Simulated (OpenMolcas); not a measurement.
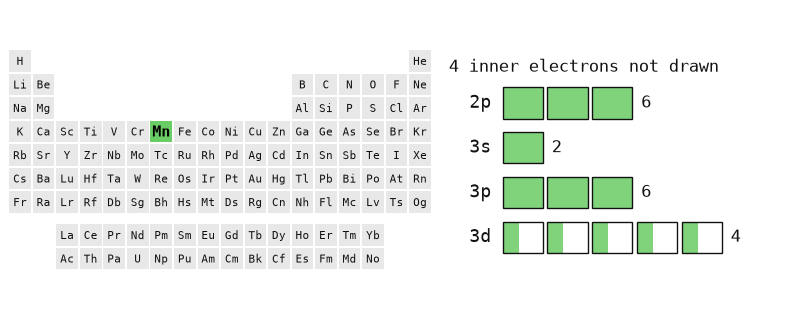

Left, the place of manganese in the periodic table; right, the outer shells of the leading configuration of the lowest level: a box for each of the 2l + 1 orbitals, shaded by the share of the shell that is filled, with the electron count at the right.

## Multiconfigurational calculation: Mn³⁺ (part 1 of 2)

Mn³⁺, among 6 point charges of −2.2 e at 1.66 Å, tetragonal octahedron (D4h), axial distortion 1.1, whose field is part of the energies. Computed at this level: state-averaged CASSCF, active space 4 electrons in the shell 3d, basis ANO-RCC-VDZP, DKH2 scalar Hamiltonian, spin-orbit coupling by RASSI with atomic mean-field integrals (OpenMolcas).

### Input file
```
&GATEWAY
Coord
1

Mn 0.0 0.0 0.0
Basis=ANO-RCC-VDZP
Group=XYZ
NoMove
AngMom=0.0 0.0 0.0
AMFI
XField
3 Angstrom 0
1.660000 0.000000 0.000000 -2.200000
0.000000 1.660000 0.000000 -2.200000
0.000000 0.000000 1.826000 -2.200000
&SEWARD
&RASSCF
FileOrb=start.orb
Symmetry=1
Spin=5
nActEl=4 0 0
Inactive=3 6
Ras2=5 0
CIRoot=5 5 1
SDav=5
CIMx=300
Iter=120 100
PrWF=0.3
OrbListing=Nothing
MaxOrb=0
SupSym
1
10 4 5 6 7 8 11 12 13 14 15
0
>>> COPY $Project.JobIph JOB001
&RASSCF
FileOrb=start.orb
Symmetry=1
Spin=3
nActEl=4 0 0
Inactive=3 6
Ras2=5 0
CIRoot=45 45 1
SDav=45
CIMx=300
Iter=120 100
PrWF=0.3
OrbListing=Nothing
MaxOrb=0
SupSym
1
10 4 5 6 7 8 11 12 13 14 15
0
>>> COPY $Project.JobIph JOB002
&RASSCF
FileOrb=start.orb
Symmetry=1
Spin=1
nActEl=4 0 0
Inactive=3 6
Ras2=5 0
CIRoot=50 50 1
SDav=50
CIMx=300
Iter=120 100
PrWF=0.3
OrbListing=Nothing
MaxOrb=0
SupSym
1
10 4 5 6 7 8 11 12 13 14 15
0
>>> COPY $Project.JobIph JOB003
&RASSI
NrOfJobIphs=3 5 45 50
1 2 3 4 5
1 2 3 4 5 6 7 8 9 10 11 12 13 14 15 16 17 18 19 20 21 22 23 24 25 26 27
28 29 30 31 32 33 34 35 36 37 38 39 40 41 42 43 44 45
1 2 3 4 5 6 7 8 9 10 11 12 13 14 15 16 17 18 19 20 21 22 23 24 25 26 27
28 29 30 31 32 33 34 35 36 37 38 39 40 41 42 43 44 45 46 47 48 49 50
IphNames
JOB001
JOB002
JOB003
EJob
SpinOrbit
DIPRint=1.0
SOCoupling=1000.0
Subsets=2
Property=9
'ANGMOM' 1 'ANGMOM' 2 'ANGMOM' 3 'MLTPL  1' 1 'MLTPL  1' 2 'MLTPL  1' 3
'AMFI' 1 'AMFI' 2 'AMFI' 3
SOProperty=3
'ANGMOM' 1 'ANGMOM' 2 'ANGMOM' 3
```

The file start.orb holds starting orbitals from an earlier step. A driver script formed the levels outside the program, from RASSI's spin-orbit matrix and the active-space energies, averaged over the components of each term or state.

Hardware: 1 thread of Arm Neoverse V1, 24 GiB of memory available, shared host.

Run as:
```bash
OMP_NUM_THREADS=1 MOLCAS_MEM=1689 MOLCAS_PROJECT=a pymolcas a.inp > a.log  # once for each step of the input, in one work folder
```

### Output (extracts)
```
--- SEWARD ---
Basis set label: MN.ANO-RCC...5S4P2D1F.

      Electronic valence basis set:
      ------------------
      Associated Effective Charge  25.000000 au
      Associated Actual Charge     25.000000 au
      Nuclear Model: Point charge

      Shell  nPrim  nBasis  Cartesian Spherical Contaminant
         s      21       5        X
         p      15       4        X
         d      10       2                 X
         f       6       1                 X
                  Relativistic Douglas-Kroll-Hess integrals:
                    - DKH order of Hamiltonian: 2
                    - DKH order of Properties : 0
                  Atomic mean-field integrals
--- RASSCF ---
Wave function specifications:
      -----------------------------

      Number of closed shell electrons          18
      Number of electrons in active shells       4
      Max number of holes in RAS1 space          0
      Max nr of electrons in RAS3 space          0
      Number of inactive orbitals                9
      Number of active orbitals                  5
      Number of secondary orbitals              20
      Spin quantum number                      2.0
      State symmetry                             1
Orbital specifications:
      -----------------------

      Symmetry species                           1   2
                                                ag  au
      Frozen orbitals                            0   0
      Inactive orbitals                          3   6
      Active orbitals                            5   0
      RAS1 orbitals                              0   0
      RAS2 orbitals                              5   0
      RAS3 orbitals                              0   0
      Secondary orbitals                         7  13
      Deleted orbitals                           0   0
      Number of basis functions                 15  19
      Number of CSFs                             5
      Number of root(s) required                 5
      Iter CI   SX   CI       RASSCF       Energy    max ROT     max BLB   max BLB  Level Ln srch  Step   QN
          iter iter root      energy       change     param      element    value   shift minimum  type update
 Nr of preliminary CI iterations:   1
      Total energies have been shifted. Add                -1000.00 au
        1   1    6    0  -167.49254846    0.00E+00  -2.08E-01*   5  11 2 -3.44E-01*  0.00   0.00    SX    NO
        2   1    7    0  -167.62711664   -1.35E-01*  1.00E-01*   6  12 2  2.32E-01*  0.00   0.00    SX    NO
        3   1    6    0  -167.64195182   -1.48E-02* -7.09E-02    5  11 2 -1.19E-01*  0.00   0.00    SX    NO
        4   1    6    0  -167.65061618   -8.66E-03*  4.63E-02    6  12 2  8.68E-02*  0.00   0.00    SX    NO
        5   1    6    0  -167.65342023   -2.80E-03* -1.80E-02    4  10 2 -5.78E-02*  0.00   0.58    LS   YES
        6   1    5    0  -167.65659786   -3.18E-03* -2.43E-03    5  12 1  2.70E-03*  0.00   1.08    QN   YES
        7   1    4    0  -167.65662270   -2.48E-05* -6.13E-05    6  12 2  5.18E-04*  0.00   1.01    QN   YES
        8   1    4    0  -167.65662282   -1.19E-07*  5.91E-06    6  12 2  5.54E-05   0.00   1.12    QN   YES
        9   1    3    0  -167.65662282   -1.52E-09   1.38E-07    5  11 2 -7.91E-07   0.00   1.00    QN   YES
      Convergence after  9 iterations
       10   1    3    0  -167.65662282    1.14E-12   1.38E-07    4  10 2 -1.12E-07   0.00   1.00    QN   YES
      Natural orbitals and occupation numbers for root  1
      sym 1:   1.000000   1.000000   1.000000   1.000000   0.000000
      Natural orbitals and occupation numbers for root  2
      sym 1:   1.000000   1.000000   0.000000   1.000000   1.000000
      Natural orbitals and occupation numbers for root  3
      sym 1:   0.000000   1.000000   1.000000   1.000000   1.000000
::    RASSCF root number  1 Total energy:  -1167.69299346
::    RASSCF root number  2 Total energy:  -1167.66548578
::    RASSCF root number  3 Total energy:  -1167.65175298
::    RASSCF root number  4 Total energy:  -1167.63644094
::    RASSCF root number  5 Total energy:  -1167.63644094
--- RASSCF ---
Wave function specifications:
      -----------------------------

      Number of closed shell electrons          18
      Number of electrons in active shells       4
      Max number of holes in RAS1 space          0
      Max nr of electrons in RAS3 space          0
      Number of inactive orbitals                9
      Number of active orbitals                  5
      Number of secondary orbitals              20
      Spin quantum number                      1.0
      State symmetry                             1
Orbital specifications:
      -----------------------

      Symmetry species                           1   2
                                                ag  au
      Frozen orbitals                            0   0
      Inactive orbitals                          3   6
      Active orbitals                            5   0
      RAS1 orbitals                              0   0
      RAS2 orbitals                              5   0
      RAS3 orbitals                              0   0
      Secondary orbitals                         7  13
      Deleted orbitals                           0   0
      Number of basis functions                 15  19
      Number of CSFs                            45
      Number of root(s) required                45
      Iter CI   SX   CI       RASSCF       Energy    max ROT     max BLB   max BLB  Level Ln srch  Step   QN
          iter iter root      energy       change     param      element    value   shift minimum  type update
 Nr of preliminary CI iterations:   1
      Total energies have been shifted. Add                -1000.00 au
        1   1    4    0  -167.49416432    0.00E+00   2.27E-02    5  12 1 -1.76E-02*  0.00   0.00    SX    NO
        2   1    6    0  -167.49509591   -9.32E-04*  1.19E-02    4  12 2 -2.51E-02*  0.00   0.00    SX    NO
        3   1    6    0  -167.49531595   -2.20E-04*  9.07E-03    6  10 2  1.49E-02*  0.00   0.00    SX    NO
        4   1    5    0  -167.49541750   -1.02E-04*  6.40E-03    4  12 2 -1.10E-02*  0.00   0.00    SX    NO
        5   1    5    0  -167.49547115   -5.36E-05*  2.63E-03    5  11 2  7.80E-03*  0.00   0.58    LS   YES
        6   1    4    0  -167.49552534   -5.42E-05*  2.38E-05    5  11 2  9.37E-05   0.00   1.01    QN   YES
        7   1    3    0  -167.49552535   -6.22E-09   1.63E-07    6  10 2  1.24E-06   0.00   1.00    QN   YES
      Convergence after  7 iterations
        8   1    3    0  -167.49552535   -9.09E-13   1.63E-07    3   9 1  1.34E-07   0.00   1.00    QN   YES
      Natural orbitals and occupation numbers for root  1
      sym 1:   1.859135   1.017159   0.982587   0.104918   0.036201
      Natural orbitals and occupation numbers for root  2
      sym 1:   0.982587   1.859135   1.017159   0.104918   0.036201
      Natural orbitals and occupation numbers for root  3
      sym 1:   1.684493   0.999533   0.999533   0.300780   0.015660
::    RASSCF root number  1 Total energy:  -1167.60427523
::    RASSCF root number  2 Total energy:  -1167.60427523
::    RASSCF root number  3 Total energy:  -1167.59390407
::    RASSCF root number  4 Total energy:  -1167.58088131
::    RASSCF root number  5 Total energy:  -1167.57423202
::    RASSCF root number  6 Total energy:  -1167.57143037
::    RASSCF root number  7 Total energy:  -1167.56882587
::    RASSCF root number  8 Total energy:  -1167.56882587
::    RASSCF root number  9 Total energy:  -1167.56534306
::    RASSCF root number 10 Total energy:  -1167.56534306
::    RASSCF root number 11 Total energy:  -1167.56055587
::    RASSCF root number 12 Total energy:  -1167.55685906
::    RASSCF root number 13 Total energy:  -1167.54647087
::    RASSCF root number 14 Total energy:  -1167.54199013
::    RASSCF root number 15 Total energy:  -1167.53778167
::    RASSCF root number 16 Total energy:  -1167.53412915
::    RASSCF root number 17 Total energy:  -1167.53331979
::    RASSCF root number 18 Total energy:  -1167.53331979
::    RASSCF root number 19 Total energy:  -1167.52841723
::    RASSCF root number 20 Total energy:  -1167.52841723
::    RASSCF root number 21 Total energy:  -1167.52736558
::    RASSCF root number 22 Total energy:  -1167.52215909
::    RASSCF root number 23 Total energy:  -1167.52215909
::    RASSCF root number 24 Total energy:  -1167.50938299
::    RASSCF root number 25 Total energy:  -1167.50061574
::    RASSCF root number 26 Total energy:  -1167.50061574
::    RASSCF root number 27 Total energy:  -1167.49897838
::    RASSCF root number 28 Total energy:  -1167.49674042
::    RASSCF root number 29 Total energy:  -1167.49623309
::    RASSCF root number 30 Total energy:  -1167.48705439
--- RASSCF ---
Wave function specifications:
      -----------------------------

      Number of closed shell electrons          18
      Number of electrons in active shells       4
      Max number of holes in RAS1 space          0
      Max nr of electrons in RAS3 space          0
      Number of inactive orbitals                9
      Number of active orbitals                  5
      Number of secondary orbitals              20
      Spin quantum number                      0.0
      State symmetry                             1
Orbital specifications:
      -----------------------

      Symmetry species                           1   2
                                                ag  au
      Frozen orbitals                            0   0
      Inactive orbitals                          3   6
      Active orbitals                            5   0
      RAS1 orbitals                              0   0
      RAS2 orbitals                              5   0
      RAS3 orbitals                              0   0
      Secondary orbitals                         7  13
      Deleted orbitals                           0   0
      Number of basis functions                 15  19
      Number of CSFs                            50
      Number of root(s) required                50
      Iter CI   SX   CI       RASSCF       Energy    max ROT     max BLB   max BLB  Level Ln srch  Step   QN
          iter iter root      energy       change     param      element    value   shift minimum  type update
 Nr of preliminary CI iterations:   1
      Total energies have been shifted. Add                -1000.00 au
        1   1    4    0  -167.41565743    0.00E+00   9.17E-03    8  15 1 -8.25E-03*  0.00   0.00    SX    NO
        2   1    5    0  -167.41589147   -2.34E-04*  4.92E-03    4  12 2 -1.26E-02*  0.00   0.00    SX    NO
        3   1    5    0  -167.41594484   -5.34E-05*  3.77E-03    4  12 2  7.46E-03*  0.00   0.00    SX    NO
        4   1    5    0  -167.41597038   -2.55E-05* -2.67E-03    4  12 2 -5.54E-03*  0.00   0.00    SX    NO
        5   1    5    0  -167.41598372   -1.33E-05* -1.11E-03    4  12 2  3.94E-03*  0.00   0.58    LS   YES
        6   1    4    0  -167.41599765   -1.39E-05*  6.72E-06    6  11 2  1.50E-05   0.00   1.01    QN   YES
        7   1    3    0  -167.41599765   -4.89E-10  -2.65E-07    4   9 2  1.23E-06   0.00   1.02    QN   YES
      Convergence after  7 iterations
        8   1    3    0  -167.41599765   -1.36E-12  -2.65E-07    4  12 2 -1.87E-07   0.00   1.02    QN   YES
      Natural orbitals and occupation numbers for root  1
      sym 1:   0.084364   1.768379   0.943471   0.155430   1.048357
      Natural orbitals and occupation numbers for root  2
      sym 1:   0.155430   1.768379   1.048357   0.943471   0.084364
      Natural orbitals and occupation numbers for root  3
      sym 1:   0.143368   1.576569   1.576569   0.558666   0.144827
::    RASSCF root number  1 Total energy:  -1167.55158514
::    RASSCF root number  2 Total energy:  -1167.55158514
::    RASSCF root number  3 Total energy:  -1167.55096484
::    RASSCF root number  4 Total energy:  -1167.54033983
::    RASSCF root number  5 Total energy:  -1167.54027169
::    RASSCF root number  6 Total energy:  -1167.52550687
::    RASSCF root number  7 Total energy:  -1167.52267528
::    RASSCF root number  8 Total energy:  -1167.52267528
::    RASSCF root number  9 Total energy:  -1167.51701560
::    RASSCF root number 10 Total energy:  -1167.51440607
::    RASSCF root number 11 Total energy:  -1167.51005523
::    RASSCF root number 12 Total energy:  -1167.50962550
::    RASSCF root number 13 Total energy:  -1167.50962550
::    RASSCF root number 14 Total energy:  -1167.48852371
::    RASSCF root number 15 Total energy:  -1167.48649062
::    RASSCF root number 16 Total energy:  -1167.48585439
::    RASSCF root number 17 Total energy:  -1167.48057125
::    RASSCF root number 18 Total energy:  -1167.47956402
::    RASSCF root number 19 Total energy:  -1167.47956402
::    RASSCF root number 20 Total energy:  -1167.46331931
::    RASSCF root number 21 Total energy:  -1167.45585435
::    RASSCF root number 22 Total energy:  -1167.44966987
::    RASSCF root number 23 Total energy:  -1167.44772488
::    RASSCF root number 24 Total energy:  -1167.44772488
::    RASSCF root number 25 Total energy:  -1167.44357566
::    RASSCF root number 26 Total energy:  -1167.43642191
::    RASSCF root number 27 Total energy:  -1167.43642191
::    RASSCF root number 28 Total energy:  -1167.42934455
::    RASSCF root number 29 Total energy:  -1167.42934455
::    RASSCF root number 30 Total energy:  -1167.42873015
```

(Continued in part 2.) Outcome of the run: converged.

The OpenMolcas run behind this took 22 s on one thread of Arm Neoverse V1. The machine was shared with other jobs, which can slow a run.
